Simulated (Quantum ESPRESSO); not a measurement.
# How the atoms of MgO₂ vibrate

MgO₂ in the trigonal space group R3̄m, with a = 3.169 Å and c = 10.370 Å. The arrows show how the atoms move in one of the vibrations at the zone centre; half a period later all arrows turn round. Modes computed with PBEsol in Quantum ESPRESSO (a plane-wave cutoff of 1252 eV and 9 × 9 × 9 k-points), at the computed lattice constants.

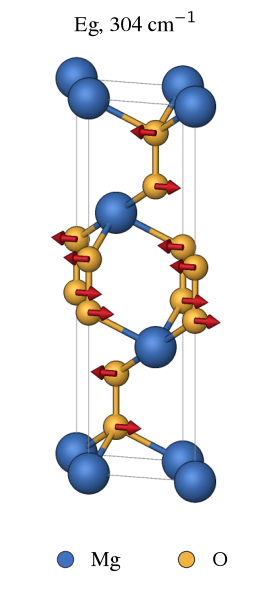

The Eg mode at 304 cm⁻¹ is twofold, so the motion can also point elsewhere; in it the Mg atom stays at rest and the O atoms move. It absorbs no infrared light.

The run says nothing on whether this crystal structure is the stable one.

Wall times in the study that this comes from, which may hold more runs than are used here (PBEsol, MgO2, 3 atoms, k-mesh 9×9×9, cutoff 92 Ry), on shared hosts:

| program | run | hardware | wall time |
| --- | --- | --- | --- |
| Quantum ESPRESSO's pw.x | SCF | 4 MPI ranks of Arm Neoverse V2 | 16 s |
| Quantum ESPRESSO's ph.x | phonons by linear response | 4 MPI ranks of Arm Neoverse V2 | 8.6 min |
| Quantum ESPRESSO's dynmat.x | zone-centre modes, IR and Raman | 1 thread of Arm Neoverse V2 | 0.45 s |

Each time is that of one step. Some steps read the files of earlier runs, which need not all be listed here.

[This study's Quantum ESPRESSO runs used version 7.5.]
